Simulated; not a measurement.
**Single-point calculation of Ta$_{27}$SN$_{26}$ (part 1 of 2)**

Ta$_{27}$SN$_{26}$ (defect cell, 54 atoms in the cell), computed with DFT PBE, scalar-relativistic, plane waves, PAW, spin-polarised.

The structure derives from an entry of the Crystallography Open Database.

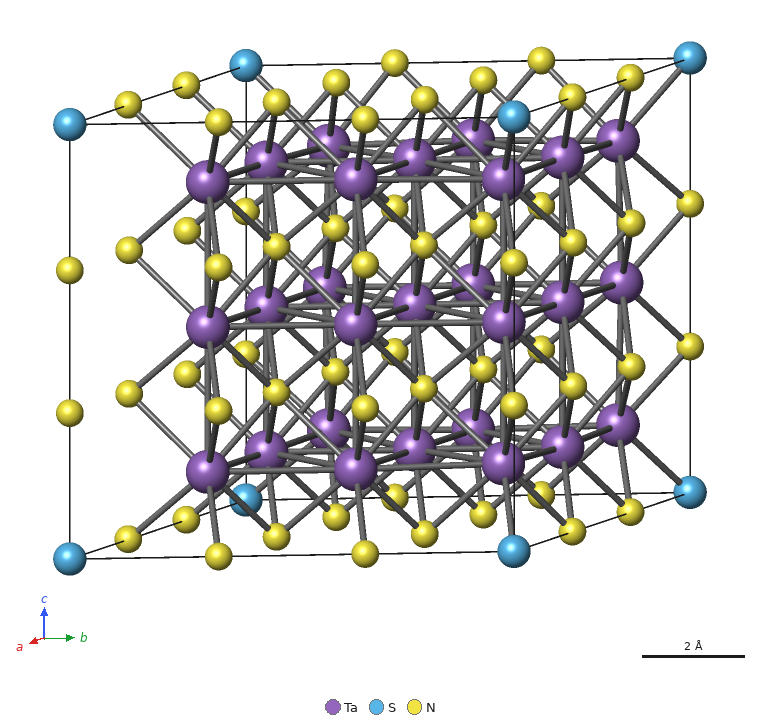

**Figure 1.** The structure as given in the input (ball-and-stick view of the cell of the calculation, seen slightly off an axis). An atom can appear more than once, as a periodic image.

## Input
```yaml
crystal:
  lattice:
    - [8.814, 0.0, 0.0]
    - [-4.407, 7.633148, 0.0]
    - [0.0, 0.0, 8.649]
  atoms:
    - { symbol: Ta, position: [0.1160975341, 0.232576194, 0.1732581794] }
    - { symbol: Ta, position: [0.1104292634, 0.2212397881, 0.5003860672] }
    - { symbol: Ta, position: [0.116095627, 0.2325752073, 0.8275198811] }
    - { symbol: Ta, position: [0.1108977879, 0.5553474105, 0.1671905213] }
    - { symbol: Ta, position: [0.1107955078, 0.5552965621, 0.5003901091] }
    - { symbol: Ta, position: [0.1108986194, 0.555350448, 0.8335881701] }
    - { symbol: Ta, position: [0.1160980338, 0.8833158591, 0.1732628456] }
    - { symbol: Ta, position: [0.1104282623, 0.8889857909, 0.500394256] }
    - { symbol: Ta, position: [0.1161002156, 0.8833198067, 0.8275203545] }
    - { symbol: Ta, position: [0.4442294146, 0.2220130557, 0.166879713] }
    - { symbol: Ta, position: [0.4448743193, 0.2223363073, 0.5003893191] }
    - { symbol: Ta, position: [0.4442280326, 0.2220110431, 0.8338984289] }
    - { symbol: Ta, position: [0.444074501, 0.555351927, 0.1671891036] }
    - { symbol: Ta, position: [0.4441218855, 0.5552986363, 0.5003880096] }
    - { symbol: Ta, position: [0.4440680777, 0.5553493301, 0.8335847732] }
    - { symbol: Ta, position: [0.4440734937, 0.8885201862, 0.1671916989] }
    - { symbol: Ta, position: [0.4441211461, 0.8886209677, 0.5003887529] }
    - { symbol: Ta, position: [0.4440654068, 0.8885184768, 0.8335863344] }
    - { symbol: Ta, position: [0.7774011005, 0.222010282, 0.1668778349] }
    - { symbol: Ta, position: [0.7770815115, 0.2223367884, 0.5003886942] }
    - { symbol: Ta, position: [0.7774053418, 0.2220110457, 0.8338964508] }
    - { symbol: Ta, position: [0.7774069697, 0.5551959992, 0.1668805709] }
    - { symbol: Ta, position: [0.7770825421, 0.5545452147, 0.5003894995] }
    - { symbol: Ta, position: [0.7774059759, 0.5551930472, 0.8338964956] }
    - { symbol: Ta, position: [0.7668363498, 0.8833197085, 0.1732597799] }
    - { symbol: Ta, position: [0.778175635, 0.8889862698, 0.5003825743] }
    - { symbol: Ta, position: [0.7668359913, 0.8833144923, 0.8275163525] }
    - { symbol: S, position: [-0.0003314436, -0.0002729561, 0.0003814181] }
    - { symbol: "N", position: [-0.0003191314, -0.0002615359, 0.3361339895] }
    - { symbol: "N", position: [-0.0003206905, -0.0002621043, 0.6646370691] }
    - { symbol: "N", position: [0.0013129756, 0.3356714551, 0.0003878228] }
    - { symbol: "N", position: [-0.0013010116, 0.3341455938, 0.33516597] }
    - { symbol: "N", position: [-0.0012969254, 0.3341424623, 0.6656067594] }
    - { symbol: "N", position: [0.0013125624, 0.6654358418, 0.0003880581] }
    - { symbol: "N", position: [-0.001297851, 0.6643533206, 0.3351721442] }
    - { symbol: "N", position: [-0.0012996642, 0.6643518171, 0.6656097548] }
    - { symbol: "N", position: [0.3339800794, -0.0018950563, 0.0003916228] }
    - { symbol: "N", position: [0.3350629544, 0.0007163923, 0.3351716048] }
    - { symbol: "N", position: [0.3350643798, 0.0007169083, 0.6656083924] }
    - { symbol: "N", position: [0.3339803414, 0.3356738083, 0.0003890624] }
    - { symbol: "N", position: [0.3350634842, 0.3341466568, 0.3351689059] }
    - { symbol: "N", position: [0.3350624001, 0.3341430115, 0.6656066354] }
    - { symbol: "N", position: [0.3330122243, 0.6664070158, 0.0003874965] }
    - { symbol: "N", position: [0.3330088649, 0.6664064459, 0.334441074] }
    - { symbol: "N", position: [0.3330130466, 0.6664041627, 0.6663341707] }
    - { symbol: "N", position: [0.6637411177, -0.0018978079, 0.0003853581] }
    - { symbol: "N", position: [0.6652716856, 0.0007184743, 0.3351672517] }
    - { symbol: "N", position: [0.66527589, 0.000713875, 0.6656047219] }
    - { symbol: "N", position: [0.666348372, 0.3330742115, 0.0003874132] }
    - { symbol: "N", position: [0.6663472435, 0.3330746233, 0.3327355796] }
    - { symbol: "N", position: [0.6663451848, 0.3330731877, 0.6680460198] }
    - { symbol: "N", position: [0.6637438527, 0.6654377854, 0.0003891858] }
    - { symbol: "N", position: [0.6652712815, 0.6643528365, 0.3351683501] }
    - { symbol: "N", position: [0.6652710994, 0.6643535168, 0.6656043672] }
magnetization:
  spin_polarized: true
basis:
  ecutwfc: 420
  fft_grid_basis: typed
kpoints:
  mp_grid: { grid: [3, 3, 2] }
hamiltonian:
  xc: pbe
  pseudopotentials: { kind: paw }
scf:
  occupations: { method: gaussian, width: 0.05 }
  n_extra_bands: 20
output:
  forces: true
  stress: false
  eigenvalues: true
  bader: false
  write_density: false
  volumetric_format: npy
  populations: true
  band_densities:
    - { e_range: [-0.25, 0.25] }
    - { e_range: [-1.2, 0.0] }
    - { e_range: [0.0, 1.2] }
  dos:
    e_range: [-30, 8]
    de: 0.02
    method: { smearing: { sigma: 0.03, scheme: gaussian } }
    projected: { site_lists: { "N": ["N"], S: [S], Ta: [Ta] } }
checkpoint:
  read: start.run
  write: ck
  compress: false
  write_wavefunctions: false
  write_every: 100000
```

Hardware: 8 threads of AMD EPYC (Zen 3), 32 GiB of memory available, shared host.

Launched with:
```bash
dft run input.yaml --threads 8 --pin off --max-ram 16384MiB --backend cpu --events-out ev --progress --plain --runs-dir out
```

## The program's output
```
Warning: the atoms were moved onto the symmetric positions of the space group found under crystal.symmetry.tolerance 1.0e-5 (fractional; no operation is sought that the atoms, as they stand in a round, miss by more than twice it, and no atom is moved by as much as it), and the run uses the moved positions. Before a round's move an operation carried an atom to 1.18e-4 Å from where it should land, the largest such distance. Atom 27 (counting from 0) moved farthest, by 7.15e-5 Å; the longest move in fractions of the cell, of whichever atom, is 0.82 of the tolerance, in 2 rounds. To run the atoms as typed, lower crystal.symmetry.tolerance until the operations that they miss are no longer found, or set crystal.symmetry.detect: false (a key that needs symmetry detection or time reversal refuses this as the deck is read). The positions used, in the order of the run's atom list: position: [0.11609746097870371, 0.23257570065, 0.17325738931296297]; position: [0.11042950470370375, 0.2212397881, 0.5003882401629629]; position: [0.11609746097870371, 0.23257570065, 0.827519091012963]; position: [0.11089838207870373, 0.5553497788999999, 0.16718991056296295]; position: [0.1107957399537037, 0.5552975992, 0.5003882401629629]; position: [0.11089838207870373, 0.5553497788999999, 0.833586569762963]; position: [0.1160996379287037, 0.88331746665, 0.17325971978796295]; position: [0.11042905920370374, 0.8889860303499999, 0.5003882401629629]; position: [0.1160996379287037, 0.88331746665, 0.827516760537963]; position: [0.4442276938037037, 0.222011356625, 0.16687890721296297]; position: [0.4448744087537037, 0.22233654785, 0.5003882401629629]; position: [0.4442276938037037, 0.222011356625, 0.8338975731129629]; position: [0.4440706181287037, 0.5553497788999999, 0.16718991056296295]; position: [0.4441210805537037, 0.5552975992, 0.5003882401629629]; position: [0.4440706181287037, 0.5553497788999999, 0.833586569762963]; position: [0.44406927640370364, 0.8885193315, 0.16719092241296296]; position: [0.44412009450370377, 0.8886209677, 0.5003882401629629]; position: [0.44406927640370364, 0.8885193315, 0.833585557912963]; position: [0.7774028841287037, 0.222011356625, 0.16687890721296297]; position: [0.7770813604037037, 0.22233654785, 0.5003882401629629]; position: [0.7774028841287037, 0.222011356625, 0.8338975731129629]; position: [0.7774068722537036, 0.5551945232, 0.16688027781296294]; position: [0.7770822180037037, 0.5545452147, 0.5003882401629629]; position: [0.7774068722537036, 0.5551945232, 0.8338962025129629]; position: [0.7668370500287037, 0.88331746665, 0.17325971978796295]; position: [0.7781761924537037, 0.8889860303499999, 0.5003882401629629]; position: [0.7668370500287037, 0.88331746665, 0.827516760537963]; position: [-0.0003268673962962635, -0.0002729561, 0.0003882401629629646]; position: [-0.0003212993962962898, -0.0002618200999999781, 0.33613670036296295]; position: [-0.00032129939629629725, -0.0002618201000000219, 0.6646397799629629]; position: [0.0013128319037037253, 0.3356726317, 0.0003882401629629646]; position: [-0.0012989275962962518, 0.3341444311, 0.3351686104379629]; position: [-0.0012989275962963381, 0.3341444311, 0.6656078698879629]; position: [0.0013128582037036775, 0.6654368136, 0.0003882401629629646]; position: [-0.0012987750462962549, 0.66435287275, 0.33516983323796296]; position: [-0.0012987750462962766, 0.66435287275, 0.6656066470879629]; position: [0.3339801875537037, -0.0018964321000000364, 0.0003882401629629646]; position: [0.3350626376287037, 0.0007164124750000001, 0.3351696757129629]; position: [0.3350626376287037, 0.0007164124750000001, 0.665606804612963]; position: [0.3339790211037037, 0.3356726317, 0.0003882401629629646]; position: [0.3350625800037037, 0.3341444311, 0.3351686104379629]; position: [0.3350625800037037, 0.3341444311, 0.6656078698879629]; position: [0.33301311855370375, 0.6664070158, 0.0003882401629629646]; position: [0.33301226280370366, 0.6664053043, 0.33444169181296296]; position: [0.33301226280370366, 0.6664053043, 0.6663347885129629]; position: [0.6637426016537036, -0.0018964320999999636, 0.0003882401629629646]; position: [0.6652729961537037, 0.0007164124750000001, 0.3351696757129629]; position: [0.6652729961537037, 0.0007164124750000001, 0.665606804612963]; position: [0.6663467164037037, 0.3330742115, 0.0003882401629629646]; position: [0.6663465634037037, 0.3330739055, 0.33273302006296296]; position: [0.6663465634037037, 0.3330739055, 0.6680434602629629]; position: [0.6637431767037038, 0.6654368136, 0.0003882401629629646]; position: [0.6652708691037037, 0.66435287275, 0.33516983323796296]; position: [0.6652708691037037, 0.66435287275, 0.6656066470879629];
Warning: at least one further symmetry operation maps every atom of the structure, as the run holds it, onto an atom to within 2.37e-5 (fractional), and is not used: no operation is sought that the atoms, as the run holds them, miss by more than 2.00e-5, twice crystal.symmetry.tolerance (1.0e-5). The run uses 4 unitary operations. The run imposes no operation that its atoms and lattice do not hold. Figures that only the operations left out would make equal are not made equal, and some can differ by far more than the structure misses those operations by: interpolated phonon frequencies and what the tetrahedron methods give by atom among them (crystal.symmetry.tolerance lists what is known). If the more symmetric structure is meant (of a frozen-density pass: in the run whose state it reads), write the positions to more decimals or symmetrise them. If the atoms are displaced on purpose, the operation is rightly left out
Warning: 4 further operations each map every atom onto an atom to within the bar at which the run's group was sought, crystal.symmetry.tolerance = 1.0e-5 (fractional) or twice it, and were not used: together with those that the run uses (4 unitary) they do not form a group (the best of them misses by 1.68e-5). An atom lies off a symmetric position by an amount comparable with the tolerance. The run imposes no operation that its atoms and lattice do not hold. Figures that only the operations left out would make equal are not made equal, and some can differ by far more than the structure misses those operations by: interpolated phonon frequencies and what the tetrahedron methods give by atom among them (crystal.symmetry.tolerance lists what is known). The run uses more k-points than the symmetric structure would need; if that structure is meant (of a frozen-density pass: in the run whose state it reads), write the positions to more decimals or symmetrise them, or raise the tolerance and check the reported number of operations
Warning: checkpoint.read: spin seed differs: saved 7a65c27d6255…, current fabeab18c3a5…; the loaded state replaces the seed-built initial guess (but the starting_ns of a DFT+U solve that opens without the state's occupation matrices), so the run may converge into the producing seed's basin, or, where the symmetry group that follows from this deck's starting moments and starting_ns does not hold the saved magnetisation, lose that magnetisation at its first build. Where atoms have moved since the state was saved, this difference can also decide whether moments are moved with them. A self-consistent run of this deck without the state starts from its starting moments and, under a DFT+U term, its starting_ns
scf.n_extra_bands = 20 over 244 filled bands (N_el = 487.0): the run solves 264 bands
Engine: dft, x86_64-unknown-linux-gnu
Pseudopotentials: kind: paw
Pseudopotential: Ta, paw, valence charge 13, recommended cutoff 420 eV (normal), Ta.paw
Pseudopotential: S, paw, valence charge 6, recommended cutoff 420 eV (normal), S.paw
Pseudopotential: N, paw, valence charge 5, recommended cutoff 420 eV (normal), N.paw
Functional definition: PBE
  parameter kappa = 0.804
  parameter beta = 0.06672455060314922
  exchange = pbe_x(kappa = kappa, mu = beta*pi^2/3)
  correlation = pbe_c(beta = beta)
Crystal: 54 atoms, lattice volume = 581.892 Å³
Basis set: ecut = 420 eV, 11435 PW (Γ), exchange–correlation on 120×120×120 points (8 copies of the dense FFT grid, shifted against one another)
Bands: 264, of which v1, the nominal top of the filled ones, is band 244 counted from 1 (243 counted from 0)
Symmetry: 4 space group operations
Space group: Amm2 (ITA 38), of the structure as read, at distance tolerance 8.3e-5 Å
k-points: 8 of 18 (time reversal used)
Non-local potential: Ta, projectors of the file, l = 0: 3, l = 1: 2, l = 2: 2, l = 3: 1
Non-local potential: S, projectors of the file, l = 0: 2, l = 1: 2, l = 2: 2
Non-local potential: N, projectors of the file, l = 0: 2, l = 1: 2, l = 2: 1
PAW form: soft (Blöchl's): semilocal exchange-correlation on the pseudo side does not see the compensation charge
PAW one-centre angular grid: Ta, 590 points (default); XC on 64 Gauss nodes
PAW one-centre angular grid: S, 110 points (default); XC on 64 Gauss nodes
PAW one-centre angular grid: N, 110 points (default); XC on 64 Gauss nodes
Initial density: read from a saved state, or passed on in memory by an earlier SCF of this step, an earlier step, the calling program or the single point that the run made first
Stability of the state it starts from, as read at its close in the collinear treatment: not read negative (Ritz values of 1 − χ₀K, real part plus size of imaginary part, from 1.0 to 1.0, by its mixing steps under the symmetry group of the SCF that read it); its run was given moments
Initial wavefunctions: pseudopotential atomic-orbital guess
Functional: x = pbe(κ = 0.804, μ = 0.2195149727645171), c = pbe(β = 0.06672455060314922)
iter 1 solved again at ethr=1.24e-7 eV; its pass at ethr=3.10e-3 eV (dr2=6.04e-4 eV) is discarded
SCF iter   1: F=—  HF=-279115.227002 eV  |F-HF|=—  |Δ(HF+E_count)|=         —  Δρ=8.58e-7 (↑8.33e-7 ↓8.58e-7)  dr2=2.71e-8  dr2_m=3.69e-12  M=-0.000 μB ∫|m|=0.000 μB  β_m=0.30  ethr=1.24e-7  ⟨swp⟩=3.9  Hψ=28244  notcnv=0
eigensolver tolerance schedule: the retry pair's looser diagonalisation over-reported the residual by 22274.61 of it (diagonalisation noise at 8.21 of the residual, at the tolerance the schedule requests for it); recorded, not acted on — ethr = c·dr2/N_el stays at c = 1.0e-1
preconditioner: auto → Resta (q_TF=auto, 2.649 Å⁻¹)  ε∞=9.3  [insulator: Δε(μ)=0.076 eV  Ē_g=8.791 eV  σ=0.050 eV  W_gap=0.71  n_scr=198 (ndim 8)  ℏωp=25.3 eV  f_vac=0.000  D(μ)=8.57/eV (n_scr^D=40)  ε∞_Penn≈9.3]
spin=Collinear: Resta preconditioning applied to the charge; magnetization (m = ρ↑ − ρ↓) channel mixes plain (no charge-response kernel on spin).
SCF iter   2: F=—  HF=-279115.227518 eV  |F-HF|=—  |Δ(HF+E_count)|=   5.17e-4  Δρ=3.59e-7 (↑3.47e-7 ↓3.59e-7)  dr2=6.19e-9  dr2_m=2.24e-12  M=-0.000 μB ∫|m|=0.000 μB  β_m=0.39  ethr=5.57e-12  ⟨swp⟩=10.1  Hψ=16555  notcnv=0
SCF iter   3: F=-279115.227518 eV  HF=-279115.227518 eV  |F-HF|=0.00e0  |Δ(HF+E_count)|=  8.15e-10  Δρ=1.38e-7 (↑1.38e-7 ↓1.36e-7)  dr2=3.99e-10  dr2_m=8.96e-13  M=-0.000 μB ∫|m|=0.000 μB  ethr=1.27e-12  ⟨swp⟩=1.0  Hψ=10175  notcnv=0
SCF 1 converged in 3 iterations: F = -279115.227518 eV  dr2 = 3.99e-10
  greatest PAW one-centre occupation: 0.999 electrons in one spin orbital (limit 2), on the Ta atom at site 26 (counted from 0), in its partial waves of l = 0
NSCF: frozen V_eff on 8 k-points
SCF converged after 3 iterations
Magnetization: -0.0000 μB (243.5000 up, 243.5000 down)
Absolute magnetization: 0.0000 μB (∫|ρ↑−ρ↓|, with the PAW one-centre terms)
Spin contamination: 0.0000 ħ² per cell (⟨S²⟩ above its minimum at these occupations)
Per-site moments (μB) at R_I (Å): [(-7.924016210923745e-8, 0.8999174171786649), (-1.169199018296065e-8, 0.9109423649403747), (-7.924016210317742e-8, 0.899917417178665), (-9.639601929319812e-9, 0.9124486989852745), (-2.4732703005907997e-8, 0.912336165203765), (-9.639601958035559e-9, 0.9124486989852745), (-7.852661920323744e-8, 0.8999098283511497), (-1.2420162896941756e-8, 0.9109445296712392), (-7.852661925408214e-8, 0.8999098283511497), (-1.7406936605106476e-9, 0.9161137600242466), (-1.7596572841087025e-8, 0.9134578657089276), (-1.7406936390450649e-9, 0.9161137600242464), (-9.639602034580307e-9, 0.9124486989852745), (-2.4732703113654393e-8, 0.912336165203765), (-9.639602068646625e-9, 0.9124486989852745), (-9.90267711375429e-9, 0.9124528894299776), (-2.416845360982154e-8, 0.9123439959681394), (-9.902677135271961e-9, 0.9124528894299774), (-1.7406936370838446e-9, 0.9161137600242469), (-1.7596572819046725e-8, 0.9134578657089276), (-1.740693681890519e-9, 0.9161137600242469), (-1.5094288648282e-9, 0.9161148083733727), (-1.654364908710316e-8, 0.9134548353713334), (-1.5094288376524964e-9, 0.9161148083733724), (-7.852661930841406e-8, 0.8999098283511497), (-1.2420162966110915e-8, 0.910944529671239), (-7.852661933838451e-8, 0.89990982835115), (4.404181312353278e-8, 0.9580499081609017), (1.0911143446508733e-7, 0.910942364940375), (1.091114344652138e-7, 0.9109423649403747), (9.382461371503834e-8, 0.912459664289848), (3.479809076839958e-8, 0.8999174171786649), (3.479809076466858e-8, 0.8999174171786652), (9.362789044009294e-8, 0.9124486989852745), (3.452064776187154e-8, 0.8999138845832371), (3.45206477558162e-8, 0.8999138845832368), (9.421276123177174e-8, 0.9124528894299774), (3.432394781408409e-8, 0.8999098283511497), (3.4323947793005205e-8, 0.8999098283511497), (9.382461364777833e-8, 0.912459664289848), (3.479809068374841e-8, 0.8999174171786649), (3.479809072395928e-8, 0.899917417178665), (4.340614576672483e-9, 0.9182875593909322), (3.7179688520159287e-9, 0.9165594432687049), (3.7179688428286363e-9, 0.9165594432687051), (9.421276120129323e-8, 0.9124528894299774), (3.432394778736325e-8, 0.8999098283511497), (3.432394775580384e-8, 0.89990982835115), (3.088095941446681e-10, 0.9175826361971684), (-7.180930158388218e-9, 0.9161137600242466), (-7.180930118653701e-9, 0.9161137600242464), (9.362789042931074e-8, 0.9124486989852745), (3.45206477342619e-8, 0.8999138845832371), (3.4520647733985414e-8, 0.8999138845832368)]
Free energy (F): -279115.227518 eV
Harris-Foulkes:  -279115.227518 eV  (|F-HF|=0.00e0)
Internal energy: -279115.216809 eV  (E = F + TS)
E sigma→0 (E₀):  -279115.222164 eV
Entropy (-TS):   -0.010709 eV (-0.198 meV/atom)
Fermi energy:    20.772507 eV
```

Time and hardware: the run behind this (54 atoms in its input, 3 SCF iterations) took 17 min (wall time) on 8 threads of AMD EPYC 7R43 (Zen 3). The machine was shared, so the time is rough. The program was a development build.
